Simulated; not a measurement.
**Pd₃H₂: single-point calculation**

- system: Pd₃H₂
- method: RKS PBE0-D4/def2-SVP

The geometry comes from this level: PBE-D4/def2-TZVPD.

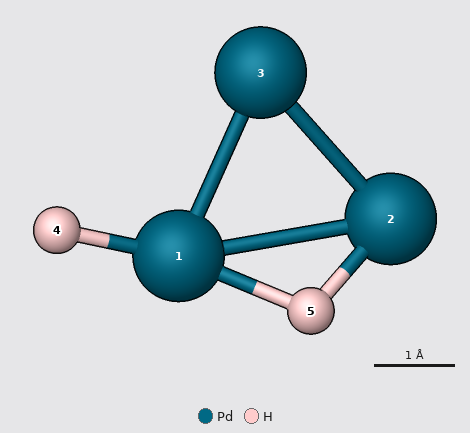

*The structure as given in the input (ball-and-stick view, seen at a tilt; atoms are numbered from 1 in the order of the input). Sticks mark near contacts.*

Input:
```yaml
crystal:
  periodic: [false, false, false]
  atoms:
    - {symbol: Pd, position_ang: [0.418281, 0.680077, -0.424168]}
    - {symbol: Pd, position_ang: [-1.172683, -1.549829, -0.335327]}
    - {symbol: Pd, position_ang: [0.431561, -0.888545, 1.566984]}
    - {symbol: H, position_ang: [1.507124, 1.761656, 0.065905]}
    - {symbol: H, position_ang: [-1.184283, -0.003368, -0.873394]}
basis:
  gaussian: {orbitals: def2-SVP}
hamiltonian: {xc: pbe0, dispersion: d4}
output: {orbitals: {seedname: orbitals}}
```

Launch command:
```bash
dft run in.yaml --threads 4 --pin off --events-out ev --progress --plain --max-ram 3916MiB
```

Output:
```
Functional definition: PBE0
  name "PBE0"
  cite "Adamo & Barone, J. Chem. Phys. 110, 6158 (1999) doi:10.1063/1.478522"
  cite "Perdew, Burke & Ernzerhof, Phys. Rev. Lett. 77, 3865 (1996) doi:10.1103/PhysRevLett.77.3865"
  parent pbe
  parameter a = 0.25
  parameter kappa = 0.804
  parameter beta = 0.06672455060314922
  exchange = (1 - a)*pbe_x(kappa = kappa, mu = beta*pi^2/3) + a*exact_x
  correlation = pbe_c(beta = beta)
1151 factors; their error is unknown
mean field evaluation 1: about -10456.8035 eV, gradient 7.1e1 eV
mean field evaluation 2: about -9985.7315 eV, gradient 3.5e2 eV
mean field evaluation 4: about -10465.9940 eV, gradient 4.1e1 eV
mean field evaluation 8: about -10469.6615 eV, gradient 7.4e-1 eV
mean field evaluation 16: about -10469.9113 eV, gradient 1.4e-2 eV
mean field -10469.91134366 eV, -384.7621451187 hartree, gradient 6.8e-5 eV, S^2 0.000000; 0 other end points of the search recorded, 0 dependent functions left out
reference -10469.91138971 eV, -384.7621468109 hartree; 28, 28 occupied and 75, 75 virtual orbitals, 1151 factors
Total energy: -10470.07940675 eV, -384.7683213232 hartree
```

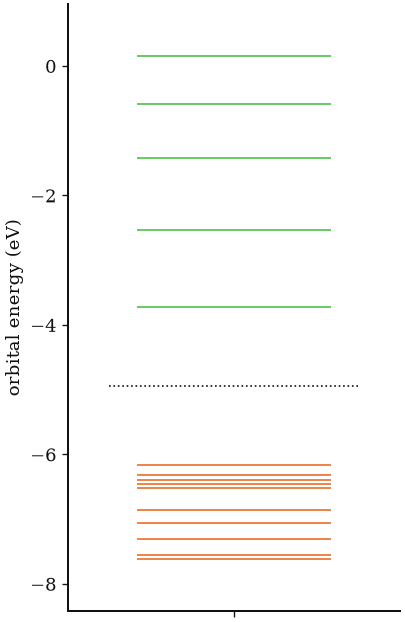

*Orbital energies near the frontier; the dotted line parts filled from empty levels, and levels within 0.02 eV of each other stand side by side.*

Highest filled −6.17 eV, lowest empty −3.73 eV, 2.44 eV apart.

Summary:

| quantity | value |
| --- | --- |
| outcome | converged |
| total energy | −10470.0794 eV |
| mean-field energy | −10469.9114 eV |
| dispersion energy | −0.1680 eV |
| SCF solution under orbital rotations | stable |
| HOMO | −6.17 eV |
| LUMO | −3.73 eV |
| hardware | 4 threads of Arm Neoverse V1, 23 GiB of memory available, shared host |
| wall time | 1.6 s (CPU time 5.6 s) |
| peak memory | 0.33 GiB |
